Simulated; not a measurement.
# B_i (void) in Si3N4 (P6_3/m), charge −1, part 2 of 2

One charge state (−1) of a interstitial in Si3N4 (P6_3/m), run in a cell of 126 host atoms with 1 B put in.

Plane-wave PAW DFT, PBEsol; relaxation and single points of a defect supercell at fixed charge in a uniform background.

So far: The structure; Relaxing the atoms, PBEsol.

**2. Relaxing the atoms, PBEsol (continued)**

Level of this step: plane-wave PAW DFT, PBEsol; relaxation of all atoms of a defect supercell at fixed charge in a uniform background; PAW set soft_1.

The steps of the relaxation (22 of 26):

| step | energy less that of the first step (eV) | largest force component (eV/Å) |
| --- | --- | --- |
| 1 | 0.0000 | 3.3043 |
| 2 | -3.5045 | 1.8836 |
| 3 | -5.2080 | 0.3771 |
| 5 | -5.3186 | 0.5145 |
| 6 | -5.4769 | 1.2585 |
| 7 | -5.7691 | 1.3523 |
| 8 | -5.9531 | 1.5504 |
| 9 | -6.0780 | 0.6203 |
| 11 | -6.2665 | 0.5239 |
| 12 | -6.3181 | 0.2592 |
| 13 | -6.3339 | 0.1400 |
| 14 | -6.3457 | 0.1171 |
| 15 | -6.3551 | 0.1586 |
| 16 | -6.3687 | 0.2223 |
| 18 | -6.4363 | 0.5785 |
| 19 | -6.5016 | 0.5349 |
| 20 | -6.6592 | 0.2551 |
| 21 | -6.6773 | 0.3250 |
| 22 | -6.6967 | 0.2809 |
| 24 | -6.7085 | 0.1019 |
| 25 | -6.7118 | 0.0406 |
| 26 | -6.7121 | 0.0179 |

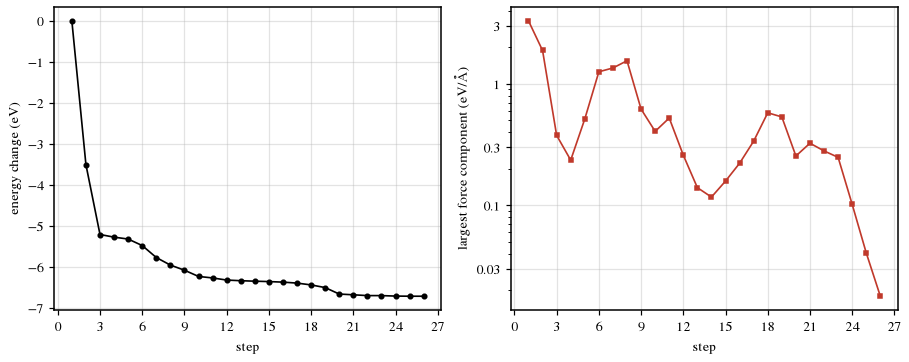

Energy and largest force along the relaxation.

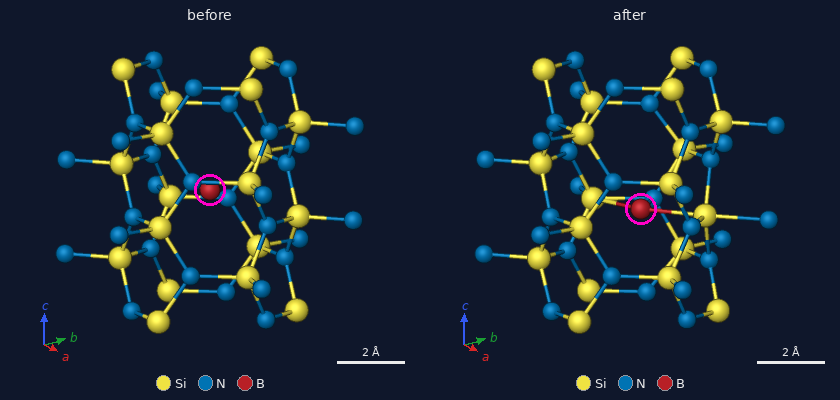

Before and after: the atoms that start within 5 Å of the centre. B127, which moves most, is ringed if it is among them.

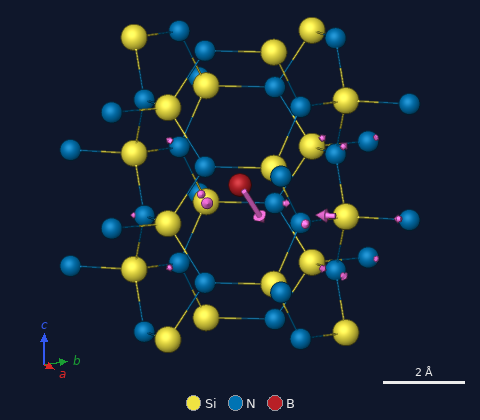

Displacements in the relaxation from the typed sites near the centre, exaggerated, the mean shift taken out; the longest in the cell stands for 1.04 Å.

The atoms that moved most (Å, from the sites as typed, ahead of the random displacement, the mean shift of all atoms taken out):

| atom | dx | dy | dz | length |
| --- | --- | --- | --- | --- |
| B127 | -0.716 | 0.213 | -0.719 | 1.036 |
| Si52 | -0.024 | -0.430 | 0.004 | 0.431 |
| Si57 | 0.270 | 0.097 | 0.009 | 0.288 |
| N76 | 0.147 | 0.117 | 0.005 | 0.188 |
| N121 | -0.105 | 0.086 | 0.103 | 0.170 |
| N79 | -0.106 | 0.089 | -0.093 | 0.167 |
| N62 | -0.020 | -0.165 | 0.006 | 0.166 |
| N84 | 0.010 | 0.158 | 0.005 | 0.158 |

The largest force component ends at 0.0179 eV/Å, within the tolerance of 0.02 eV/Å. The energy fell by 6.71 eV, counted from the randomly displaced start.

Neighbours of B127 at the end:

| atom | distance (Å) |
| --- | --- |
| N84 | 1.683 |
| Si57 | 2.056 |
| Si52 | 2.094 |
| Si102 | 2.579 |
| Si60 | 2.583 |
| N121 | 2.606 |
| N79 | 2.613 |
| N75 | 2.853 |
| N117 | 2.858 |

Among the atoms that came to bonding distance: Si52–B127 2.09 Å (from 2.79); Si57–B127 2.06 Å (from 2.79).

**3. Levels and charges at this geometry**

The relaxed structure is kept and the sampling changed to a 2×2×2 shifted mesh. This run also reports how far each state near the gap is spread.

The sampling is now a 2×2×2 shifted mesh.

qm1.point/input.yaml

```yaml
crystal:
  checkpoint: "../qm1.relax.run"
  host: checkpoint
total_charge: -1
basis:
  ecutwfc: 420
  xc_grid: 2
hamiltonian:
  xc: pbesol
  pseudopotentials: { kind: paw, paw: { folder: soft_1 }, xc_functional: pbe }
kpoints:
  mp_grid: { grid: [2, 2, 2], shift: [0.5, 0.5, 0.5] }
scf:
  occupations: { method: fermi_dirac, width: 0.01 }
  max_iter: 100
output:
  forces: true
  eigenvalues: true
  charged_corrections:
    epsilon: [4.29, 4.29, 4.37]
    static_epsilon: [8.29, 8.29, 8.25]
    defect_position: [0.0, 1.0, 0.666667]
  eigenstates: { localisation: true }
  populations: true
  band_densities: [{ bands: [v1, v1] }, { bands: [c1, c1] }]
  write_density: true
  write_potential: true
  volumetric_format: npy
  elf: true
checkpoint:
  read: "../qm1.relax.run"
  write: "../qm1.point.run"
  compress: false
  write_wavefunctions: false
  write_every: 100000
```

The run is started by

```
> dft run input.yaml --threads 4 --pin off --max-ram 15073MiB --backend cpu --events-out ev --progress --plain --runs-dir out
```

Numbers of over 12 decimals in the logs are rounded to 6 here.

The program printed:

```text
[...]
crystal.checkpoint: the structure is that of <dir>, a `relax` run, at its step 26: its result, under pbesol at a charge of -1 e; 127 atoms read, 0 with a starting moment; crystal.structure_sha256 for this input is
[...]
Crystal: 127 atoms, lattice volume = 1318.628 Å³
Basis set: ecut = 420 eV, 25805 PW (Γ), exchange–correlation on 180×180×120 points (8 copies of the dense FFT grid, shifted against one another)
Bands: 417, of which v1, the nominal top of the filled ones, is band 290 counted from 1 (289 counted from 0)
Symmetry: 1 space group operations
[...]
k-points: 4 of 8 (time reversal used)
[...]
Stability of the state it starts from, as read at its close in the unpolarized treatment: not read negative (Ritz values of 1 − χ₀K, real part plus size of imaginary part, from 1.1 to 1.5, by its mixing steps under no symmetry)
[...]
iter 1 solved again at ethr=3.97e-8 eV; its pass at ethr=3.10e-3 eV (dr2=2.30e-4 eV) is discarded
[...]
SCF iter   4: F=-61100.087359 eV  HF=-61100.087359 eV  |F-HF|=3.84e-8  |Δ(HF+E_count)|=   4.01e-8  Δρ=1.68e-6  dr2=6.09e-8  ethr=1.72e-11  ⟨swp⟩=15.2  Hψ=11843  notcnv=0
SCF 1 converged in 4 iterations: F = -61100.087359 eV  dr2 = 6.09e-8
[...]
SCF converged after 4 iterations
Free energy (F): -61100.087359 eV
[...]
Internal energy: -61100.087359 eV  (E = F + TS)
E sigma→0 (E₀):  -61100.087359 eV
Fermi energy:    10.646082 eV
[...]
--- Forces (eV/Å), atoms counted from 1 ---
  atom   1  Si    -0.00399299     0.00490012     0.00198119
  atom   2  Si    -0.00285415     0.00139760    -0.00222107
  [... 40 atoms left out ...]
  atom  43  Si    -0.00483204     0.00487680    -0.00194740
  [... 8 atoms left out ...]
  atom  52  Si    -0.00636738     0.02130325     0.00448361
  [... 4 atoms left out ...]
  atom  57  Si    -0.01136598     0.01198573    -0.00605540
  [... 11 atoms left out ...]
  atom  69  N      0.00500502    -0.00845734     0.00541287
  [... 6 atoms left out ...]
  atom  76  N     -0.00516116    -0.00066358    -0.00080549
  [... 7 atoms left out ...]
  atom  84  N      0.00036171    -0.00397273    -0.00594085
  [... 27 atoms left out ...]
  atom 112  N      0.00058478     0.00723252    -0.00160591
  [... 4 atoms left out ...]
  atom 117  N      0.00931954    -0.00086050    -0.01070359
  [... 3 atoms left out ...]
  atom 121  N      0.00261138    -0.00111187    -0.00937373
  [... 5 atoms left out ...]
  atom 127  B      0.00029437     0.00183518    -0.00193113
  max |Σ_I F_I| component: 3.06e-5 eV/Å
[...]
F Makov-Payne    = n/a  (the rows are of the electrons' constant alone; dft place-levels tells what screens the charge)
[...]
--- Band table (eV) ---
[...]
[... further k-points left out ...]
--- Löwdin populations: 127 sites ---
  site symbol       q [e]
     0     Si      2.6504
     1     Si      2.6476
  [... 40 atoms left out ...]
    42     Si      2.6528
  [... 8 atoms left out ...]
    51     Si      2.8266
  [... 4 atoms left out ...]
    56     Si      2.7907
  [... 11 atoms left out ...]
    68      N      5.8851
  [... 6 atoms left out ...]
    75      N      5.8887
  [... 7 atoms left out ...]
    83      N      5.7257
  [... 27 atoms left out ...]
   111      N      5.8965
  [... 4 atoms left out ...]
   116      N      5.8860
  [... 3 atoms left out ...]
   120      N      5.8785
  [... 5 atoms left out ...]
   126      B      3.3900
  spilling = 0.014167 (of n_electrons = 580.000000)
--- Band densities, each state counted as filled ---
  window                                       electrons  max residual (eV)  cut levels
  bands: [v1, v1]                               2.000000             2.0e-9           0
  bands: [c1, c1]                               2.000000             1.7e-4           0
```

The job ended after 3 min (4 threads of Arm Neoverse V2, shared host; peak memory 8.9 GiB; 12 min of CPU time).

Under PBEsol at a 2×2×2 shifted mesh the largest force component on this structure is 0.02 eV/Å.

From eigenstates.tsv, first k-point; energies on the run's zero. The participation number counts the atoms that a state is spread over, of 127; bands count from 0.

| spin | band | energy (eV) | occupation | participation | largest share on | share |
| --- | --- | --- | --- | --- | --- | --- |
| both | 284 | 7.808 | 2.00 | 30.4 | N61 | 0.08 |
| both | 285 | 7.923 | 2.00 | 57.9 | N63 | 0.04 |
| both | 286 | 7.962 | 2.00 | 14.6 | N63 | 0.20 |
| both | 287 | 8.190 | 2.00 | 5.1 | N62 | 0.40 |
| both | 288 | 8.583 | 2.00 | 5.6 | B127 | 0.38 |
| both | 289 | 10.006 | 2.00 | 5.5 | B127 | 0.39 |
| both | 290 | 11.287 | 0.00 | 3.2 | B127 | 0.55 |
| both | 291 | 12.694 | 0.00 | 89.1 | Si18 | 0.04 |
| both | 292 | 12.741 | 0.00 | 101.9 | Si97 | 0.02 |
| both | 293 | 12.758 | 0.00 | 106.4 | Si90 | 0.02 |
| both | 294 | 12.926 | 0.00 | 56.4 | Si60 | 0.05 |

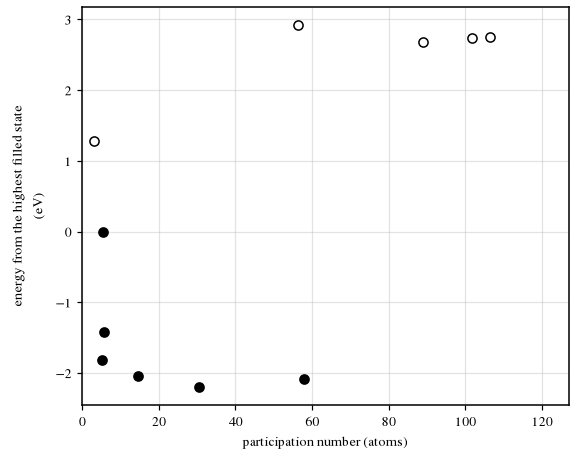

States next to the filling edge at the first k-point: energy against spread. Filled marks are occupied, open marks empty.

Under PBEsol at the first k-point of a 2×2×2 shifted mesh, the highest filled state is spread over 6 of 127 atoms, and the lowest empty one, 1.28 eV above it, is spread over 3 of 127 atoms.

Valence electrons by atom (Löwdin), nearest atoms first, with the excess over far atoms of the same element, which can also hold differences between inequivalent host sites (the log counts sites from 0):

| atom | distance from the centre (Å) | electrons | excess |
| --- | --- | --- | --- |
| B127 | 1.04 | 3.390 | - |
| Si52 | 2.38 | 2.827 | 0.178 |
| N112 | 2.51 | 5.896 | -0.010 |
| Si57 | 2.52 | 2.791 | 0.142 |
| N84 | 2.53 | 5.726 | -0.180 |
| N69 | 2.61 | 5.885 | -0.021 |
| N117 | 2.65 | 5.886 | -0.020 |
| N121 | 2.67 | 5.879 | -0.028 |

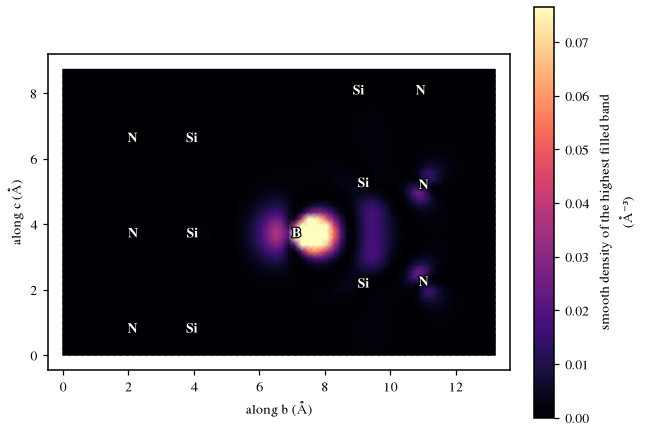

Smooth density of the highest filled band in the bc plane at fractional x = 0.000, through the centre, with atoms of Si and N and B within 0.45 Å of it.

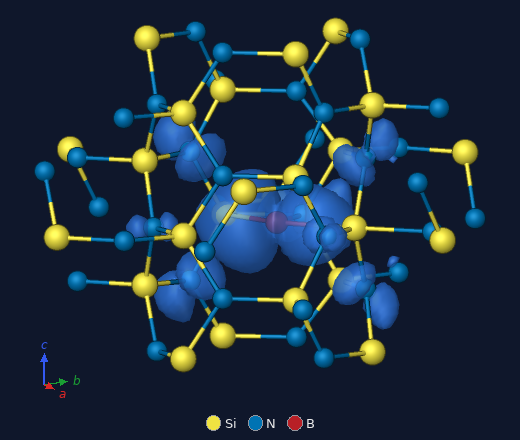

Surface of smooth density of the highest filled band = 0.02 Å⁻³, which holds about 70 % of the integral of its size. Atoms within 5.5 Å of the centre are drawn.

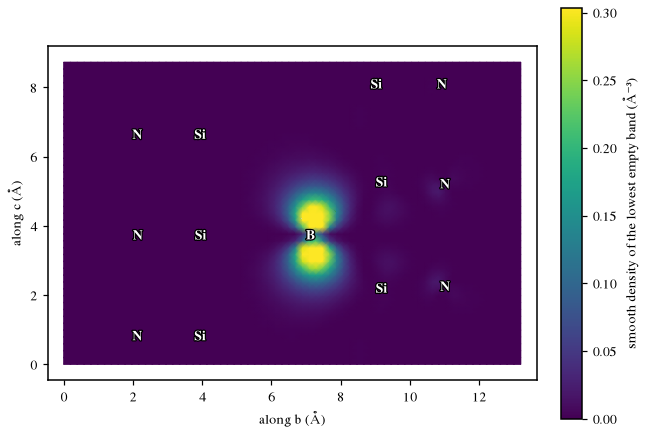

Smooth density of the lowest empty band in the bc plane at fractional x = 0.000, through the centre, with atoms of Si and N and B within 0.45 Å of it.

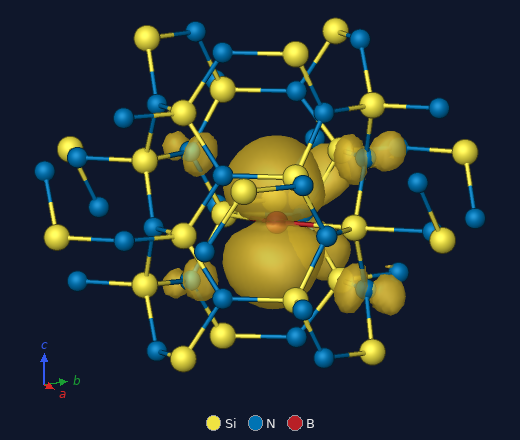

Surface of smooth density of the lowest empty band = 0.019 Å⁻³, which holds about 70 % of the integral of its size. Atoms within 5.5 Å of the centre are drawn.

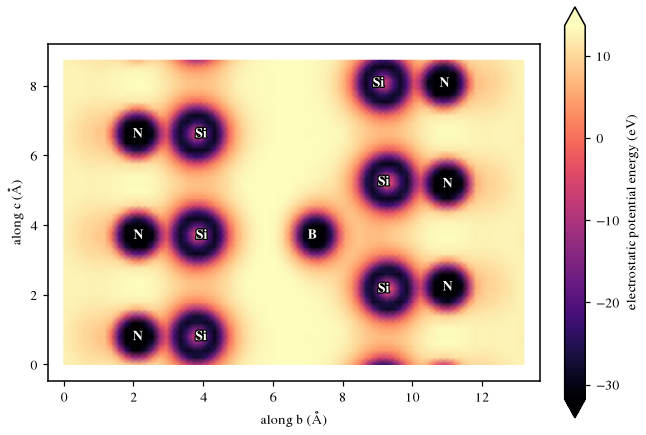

Electrostatic potential energy in the bc plane at fractional x = 0.000, through the centre, with atoms of Si and N and B within 0.45 Å of it. With pseudopotentials it is smooth inside the atoms' cores, unlike the true potential.

**4. What came out**

| Property | Result |
| --- | --- |
| charge | −1 |
| total moment | none, the run has no spin polarisation |
| energy gained in the first finished relaxation of this state as set up | 6.71 eV, from the start as set up |
| largest displacement from the places given at the start | 1.04 Å |
| neighbours of B127 | N 1.68, Si 2.06, Si 2.09, Si 2.58, Si 2.58, N 2.61, N 2.61 Å |
| correction by place-levels, image charge and alignment (PBEsol) | 0.12 eV |
| highest filled state at the first k-point | spread over 6 of 127 atoms |
| lowest empty state at the first k-point | 1.28 eV above it, spread over 3 of 127 atoms |

At charge −1 the cell relaxes by 6.71 eV from its start (a figure that depends in part on that start) in its first finished relaxation; after the last one (PBEsol) atoms stand up to 1.04 Å from the places given at the start; at the first k-point the highest filled state is spread over 6 of 127 atoms and the lowest empty one lies 1.28 eV above it. place-levels (PBEsol) holds charge −1 at 0 μB, and puts (0/−1) at 2.39 eV (no change of the lowest state) above the valence top, with a gap of 4.19 eV. The energy fell by 6.712 eV from the randomly displaced start; against the sites as typed, B127 ends farthest off, by 1.04 Å, once the mean shift is taken out. B127 ends 1.04 Å from where it was put, so the defect's name tells the start alone. Against a neutral run at the same places, place-levels reads the difference in charge as narrow (1.66 Å where it is widest against the cell, wide from 1.98 Å); the carrier so read can be that of either run. Limits: the images are only 8.7 Å apart; PBEsol makes the gap too small and tends to spread out bound carriers.

[Logs are printed without paths, hosts, clocks, repeated set-up lines and the standing remarks that a program may print on its own settings, such as how far it seeks lower states.]

[Hosts, paths, dates, database ids (printed as entryN), source tags and the programs' standing remarks are cut or masked in the printed files.]

[A defect's name tells the site on which it was built; relaxed atoms can leave that site.]

[For some hosts the program warned that the k-mesh of the response run may be too coarse for force constants and the static dielectric constant; such warnings are not shown here.]
